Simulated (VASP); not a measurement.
# Scandium: the relaxed cell at several levels

Aim: relax Scandium at several levels and hold each cell against experiment. The levels: PBE, LDA, r2SCAN and PBE + D3(BJ). The start is a cell from a database of measured crystal structures.

Calculated with VASP 6.6.1; PBE; plane waves and PAW (Sc_sv), in the first sound run; inputs show where later runs differ.

**Measured values to reproduce.**

For Sc, hcp (literature value), “Electronic structure investigation of the cubic inverse perovskite Sc3AlN” (2011, arxiv:1112.2697) quotes earlier work: lattice constant a (hexagonal a) 3.31 Å [Literature experimental value used as calculation input; sample form not stated].

### Step 1. Starting point

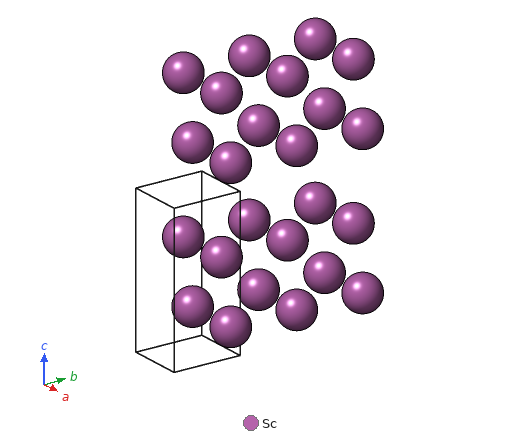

The starting structure, seen slightly off an axis (scandium purple). 2×3×2 cells are drawn.

Coordinates:

```cif
data_structure
_symmetry_space_group_name_H-M 'P6_3/mmc'
_symmetry_Int_Tables_number 194
_cell_length_a 3.3088
_cell_length_b 3.3088
_cell_length_c 5.2680
_cell_angle_alpha 90.000
_cell_angle_beta 90.000
_cell_angle_gamma 120.000
_cell_volume 49.95
loop_
_atom_site_label
_atom_site_type_symbol
_atom_site_symmetry_multiplicity
_atom_site_Wyckoff_symbol
_atom_site_fract_x
_atom_site_fract_y
_atom_site_fract_z
_atom_site_occupancy
Sc1 Sc 2 c 0.33333 0.66667 0.25000 1
```

### Step 2. Relaxation with PBE

Properties are meant for the cell that this level of theory prefers, so cell and atoms are relaxed first (ISIF = 3) until forces and stress are small; EDIFFG sets the threshold. PBE, the usual starting point, adds the gradient of the density.

INCAR reads:

```
SYSTEM = Sc
PREC = Accurate
ENCUT = 520
EDIFF = 1E-06
NELM = 100
ISMEAR = -1
SIGMA = 0.05
LREAL = .FALSE.
ALGO = Normal
GGA = PE
NBANDS = 17
LASPH = .TRUE.
LORBIT = 11
LWAVE = .FALSE.
LCHARG = .FALSE.
KPAR = 2
IBRION = 2
NSW = 60
ISIF = 3
EDIFFG = -0.01
```

POSCAR reads:

```
Sc
1.0
    3.3088000000      0.0000000000      0.0000000000
   -1.6544000000      2.8655048560      0.0000000000
    0.0000000000      0.0000000000      5.2680000000
Sc
2
Direct
    0.3333333333      0.6666666667      0.2500000000
    0.6666666667      0.3333333333      0.7500000000
```

KPOINTS reads:

```
Automatic mesh
0
Gamma
8 8 4
0 0 0
```

The projector-augmented-wave data sets are Sc_sv (PBE family, release 64).

Launch:

```bash
mpirun -np 2 vasp_std
```

The program printed:

```text
[banner, memory and clock lines left out]
running    2 mpi-ranks, on    1 nodes
 distrk:  each k-point on    1 cores,    2 groups
 distr:  one band on    1 cores,    1 groups

 POSCAR found type information on POSCAR Sc
 POSCAR found :  1 types and       2 ions
 LDA part: xc-table for (Slater+PW92), standard interpolation
 POSCAR, INCAR and KPOINTS ok, starting setup
 FFT: planning ... GRIDC
 FFT: planning ... GRID_SOFT
 FFT: planning ... GRID
 WAVECAR not read
 entering main loop
       N       E                     dE             d eps       ncg     rms          rms(c)
DAV:   1     0.360361291691E+03    0.36036E+03   -0.11124E+04  1028   0.137E+03
DAV:   2     0.733345482328E+01   -0.35303E+03   -0.34696E+03  1276   0.565E+02
DAV:   3    -0.135382930411E+02   -0.20872E+02   -0.20356E+02  1653   0.163E+02
DAV:   4    -0.139211318102E+02   -0.38284E+00   -0.36227E+00  1556   0.206E+01
DAV:   5    -0.139270294976E+02   -0.58977E-02   -0.58955E-02  1692   0.258E+00    0.750E+00
DAV:   6    -0.126836984640E+02    0.12433E+01   -0.28817E+00  1316   0.196E+01    0.223E+00
DAV:   7    -0.125279519647E+02    0.15575E+00   -0.69746E-01  1348   0.882E+00    0.876E-01
DAV:   8    -0.125178367906E+02    0.10115E-01   -0.29771E-02  1424   0.230E+00    0.246E-01
DAV:   9    -0.125163028986E+02    0.15339E-02   -0.84845E-03  1371   0.101E+00    0.205E-02
DAV:  10    -0.125163221013E+02   -0.19203E-04   -0.12770E-04  1707   0.159E-01    0.911E-03
DAV:  11    -0.125163157945E+02    0.63068E-05   -0.42386E-06  1259   0.260E-02    0.233E-03
DAV:  12    -0.125163183706E+02   -0.25761E-05   -0.48581E-07   873   0.104E-02    0.105E-03
DAV:  13    -0.125163180690E+02    0.30164E-06   -0.81788E-08   734   0.539E-03
   1 F= -.12516318E+02 E0= -.12501583E+02  d E =-.125163E+02
 curvature:   0.00 expect dE= 0.000E+00 dE for cont linesearch  0.000E+00
 trial: gam= 0.00000 g(F)=  0.167E-46 g(S)=  0.860E-02 ort = 0.000E+00 (trialstep = 0.100E+01)
 search vector abs. value=  0.860E-02
 bond charge predicted
       N       E                     dE             d eps       ncg     rms          rms(c)
DAV:   1    -0.125798834263E+02   -0.63565E-01   -0.27149E+00  1385   0.311E+01    0.173E+00
DAV:   2    -0.125306784656E+02    0.49205E-01   -0.25600E-01  1466   0.766E+00    0.671E-01
DAV:   3    -0.125219734016E+02    0.87051E-02   -0.29197E-02  1656   0.218E+00    0.258E-01
DAV:   4    -0.125213902884E+02    0.58311E-03   -0.19559E-03  1890   0.529E-01    0.533E-02
DAV:   5    -0.125213775010E+02    0.12787E-04   -0.15920E-04  1623   0.149E-01    0.157E-02
DAV:   6    -0.125213747786E+02    0.27224E-05   -0.14060E-05  1717   0.575E-02    0.185E-03
DAV:   7    -0.125213747077E+02    0.70887E-07   -0.47920E-07   785   0.110E-02
   2 F= -.12521375E+02 E0= -.12507191E+02  d E =-.505664E-02
[...]
3 F= -.12521544E+02 E0= -.12507444E+02  d E =-.522634E-02
[...]
4 F= -.12522270E+02 E0= -.12508173E+02  d E =-.725478E-03
[...]
5 F= -.12522296E+02 E0= -.12508200E+02  d E =-.751446E-03
[...]
6 F= -.12522296E+02 E0= -.12508201E+02  d E =-.751191E-03
 curvature:  -0.75 expect dE=-0.193E-04 dE for cont linesearch -0.103E-08
 trial: gam= 0.07305 g(F)=  0.218E-47 g(S)=  0.258E-04 ort =-0.132E-05 (trialstep = 0.109E+01)
 search vector abs. value=  0.323E-04
 bond charge predicted
       N       E                     dE             d eps       ncg     rms          rms(c)
DAV:   1    -0.125224869720E+02   -0.19122E-03   -0.10906E-02  1346   0.205E+00    0.102E-01
DAV:   2    -0.125223491963E+02    0.13778E-03   -0.11688E-03  1533   0.577E-01    0.441E-02
DAV:   3    -0.125223113125E+02    0.37884E-04   -0.11737E-04  1655   0.140E-01    0.155E-02
DAV:   4    -0.125223099482E+02    0.13643E-05   -0.81492E-06  1489   0.342E-02    0.445E-03
DAV:   5    -0.125223098791E+02    0.69073E-07   -0.75437E-07   680   0.153E-02
   7 F= -.12522310E+02 E0= -.12508250E+02  d E =-.142786E-04
 trial-energy change:   -0.000014  1 .order   -0.000017   -0.000028   -0.000005
 step:   1.3558(harm=  1.3558)  dis= 0.00000  next Energy=   -12.522313 (dE=-0.174E-04)
 reached required accuracy - stopping structural energy minimisation
```

The job ended after 42 s (2 MPI ranks of Intel Xeon 6975P-C (Granite Rapids), shared host; peak memory 0.36 GiB; 82 s of CPU time).

The logs omit lines about the potential files and the build; timing stands in the text.

OUTCAR, selected parts (step 2):

```text
ion  position               nearest neighbor table
   1  0.333  0.667  0.250-   2 3.25   2 3.25   2 3.25   2 3.25   2 3.25   2 3.25
   2  0.667  0.333  0.750-   1 3.25   1 3.25   1 3.25   1 3.25   1 3.25   1 3.25

  LATTYP: Found a hexagonal cell.
 ALAT       =     3.3088000000
 C/A-ratio  =     1.5921179884

 Subroutine GETGRP returns: Found 24 space group operations
 (whereof 12 operations were pure point group operations)

The static configuration has the point symmetry D_3d.
 The point group associated with its full space group is D_6h.

 Found     30 irreducible k-points:

   k-points           NKPTS =     30   k-points in BZ     NKDIM =     30   number of bands    NBANDS=     17

   dimension x,y,z NGX =    28 NGY =   28 NGZ =   40
   dimension x,y,z NGXF=    56 NGYF=   56 NGZF=   80

   ENCUT  =  520.0 eV  38.22 Ry    6.18 a.u.   6.15  6.15  9.79*2*pi/ulx,y,z

   NELECT =      22.0000    total number of electrons

 k-points in reciprocal lattice and weights: Automatic mesh
   0.00000000  0.00000000  0.00000000       0.004
   0.12500000  0.00000000  0.00000000       0.023
   0.25000000  0.00000000  0.00000000       0.023
   0.37500000  0.00000000  0.00000000       0.023
   0.50000000  0.00000000  0.00000000       0.012
   0.12500000  0.12500000  0.00000000       0.023
   0.25000000  0.12500000  0.00000000       0.047
   0.37500000  0.12500000  0.00000000       0.047
   0.25000000  0.25000000  0.00000000       0.023
[...]
0.25000000  0.25000000  0.50000000       0.023
   0.37500000  0.25000000  0.50000000       0.023

 average (electrostatic) potential at core
       1 -47.2495       2 -47.2495

 E-fermi :   3.6850

 k-point     1 :       0.0000    0.0000    0.0000
  band No.  band energies     occupation
    ...
      6     -24.1576      2.00000
      7     -24.1576      2.00000
      8     -24.1198      2.00000
      9      -1.4464      2.00000
     10       2.0543      2.00000
     11       4.3200      0.00001
     12       5.2687      0.00000
     13       5.2687      0.00000
     14       5.5527      0.00000
     15       5.7226      0.00000
    ...

 k-point     2 :       0.1250    0.0000    0.0000
  band No.  band energies     occupation
    ...
      6     -24.1965      2.00000
      7     -24.1624      2.00000
      8     -24.1296      2.00000
      9      -1.1107      2.00000
     10       2.3244      2.00000
     11       4.0390      0.00168
     12       4.7997      0.00000
     13       5.5116      0.00000
     14       5.5180      0.00000
     15       5.7595      0.00000
    ...

 k-point     3 :       0.2500    0.0000    0.0000
  band No.  band energies     occupation
    ...
      7     -24.1752      2.00000
      8     -24.1588      2.00000
      9      -0.1782      2.00000
     10       2.8932      2.00000
     11       3.5325      1.90961
     12       4.1104      0.00040
     13       5.1991      0.00000
     14       5.3991      0.00000
     15       5.4236      0.00000
     16       6.1808      0.00000
    ...

  Total       -0.0110506     -0.0110506     -0.0063313      0.0000000      0.0000000      0.0000000
  in kB       -0.3593690     -0.3593690     -0.2058970      0.0000000      0.0000000      0.0000000
  external PRESSURE =      -0.3082117 kB  Pullay stress =       0.0000000 kB

  energy-cutoff  :      520.00
  volume of cell :       49.27
      direct lattice vectors                 reciprocal lattice vectors
     3.321328045  0.000000000  0.000000000     0.301084381  0.173831149  0.000000000
    -1.660664022  2.876354461 -0.000000000     0.000000000  0.347662297  0.000000000
    -0.000000000  0.000000000  5.157035807    -0.000000000  0.000000000  0.193909842

 POSITION                                       TOTAL-FORCE (eV/Angst)
 -----------------------------------------------------------------------------------
     -0.00000      1.91757      1.28926        -0.000000      0.000000      0.000000
      1.66066      0.95878      3.86778         0.000000     -0.000000      0.000000
 -----------------------------------------------------------------------------------
    total drift:                                0.000000     -0.000000      0.000000

  FREE ENERGIE OF THE ION-ELECTRON SYSTEM (eV)
  ---------------------------------------------------
  free  energy   TOTEN  =       -12.5223098791 eV

  energy  without entropy=      -12.4941901283  energy(sigma->0) =      -12.50825000

 reached required accuracy - stopping structural energy minimisation

 total charge
# of ion       s       p       d       tot
------------------------------------------
    1        2.274   6.103   1.004   9.380
    2        2.274   6.103   1.004   9.380
--------------------------------------------------
tot          4.548  12.206   2.007  18.760

[... 3 further parts left out ...]
```

CONTCAR:

```
Sc
   1.00000000000000
     3.3213280449080069    0.0000000000000000    0.0000000000000000
    -1.6606640224540035    2.8763544611496106   -0.0000000000000000
    -0.0000000000000000    0.0000000000000000    5.1570358066644886
  Sc
     2
Direct
     0.3333333332999970    0.6666666667000030    0.2500000000000000
     0.6666666667000030    0.3333333332999970    0.7500000000000000
```

The k-mesh is coarse for a metal. The run keeps the 24 symmetry operations of its start, so it cannot find a distortion of lower symmetry.

Relaxation path:

```csv
step,energy less that of the first step (eV),largest force (eV/Å),pressure (GPa),volume (Å³)
1,0.0000,0.0000,-0.70,49.95
2,-0.0051,0.0000,0.15,49.16
3,-0.0052,0.0000,0.31,49.00
4,-0.0060,0.0000,0.02,49.25
5,-0.0060,0.0000,-0.03,49.30
6,-0.0060,0.0000,-0.05,49.31
7,-0.0060,0.0000,-0.03,49.27
```

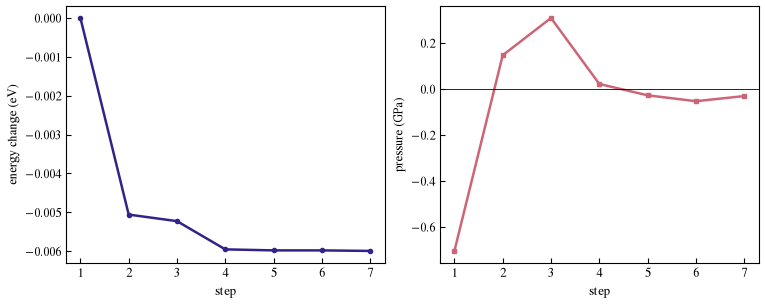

Energy and pressure along the relaxation.

```csv
"conventional cell, symmetrised",before,after,change
a (Å),3.309,3.321,+0.4 %
b (Å),3.309,3.321,+0.4 %
c (Å),5.268,5.157,-2.1 %
volume (Å³/atom),24.97,24.63,-1.4 %
```

The relaxed structure:

```
Sc
1.0
     3.32133    0.00000    0.00000
    -1.66066    2.87635    0.00000
     0.00000    0.00000    5.15704
Sc
2
Cartesian
  0.0000 1.9176 1.2893
  1.6607 0.9588 3.8678
```

Numbers from this step:

| Property | Result |
| --- | --- |
| electrons | 22 |
| bands | 17 |
| irreducible k-points | 30 |
| symmetry operations | 24 |
| free energy (TOTEN) | -12.52 eV |
| energy at zero smearing | -12.51 eV |
| Fermi energy | 3.685 eV |
| pressure | -0.03082 GPa |
| metallic | yes |
| SCF cycles over all ionic steps | 45 |

It ends with forces that vanish by symmetry and a pressure of -0.03 GPa. The volume lies -1.4 % from that of the database's start, which holds the thermal and zero-point expansion of its experiment. The conventional cell has a = 3.321 and c = 5.157 Å. Against its usual tendency, PBE gives a cell smaller than the listed one.

(Part 1 of 2 ends here.)

[Lines on the potential files, build, host, timing and source positions are cut from VASP's logs without a mark.]

[Logs are printed without paths, hosts, clocks, repeated set-up lines and the standing remarks that a program may print on its own settings, such as how far it seeks lower states.]

[Hosts, paths, dates, database ids (printed as entryN), source tags and the programs' standing remarks are cut or masked in the printed files.]

[A measured line is paired with the nearest computed mode of its activity, which favours agreement.]

[In band tables of VASP the shares of atoms and orbitals are scaled to a sum of 1 inside the atoms' spheres.]
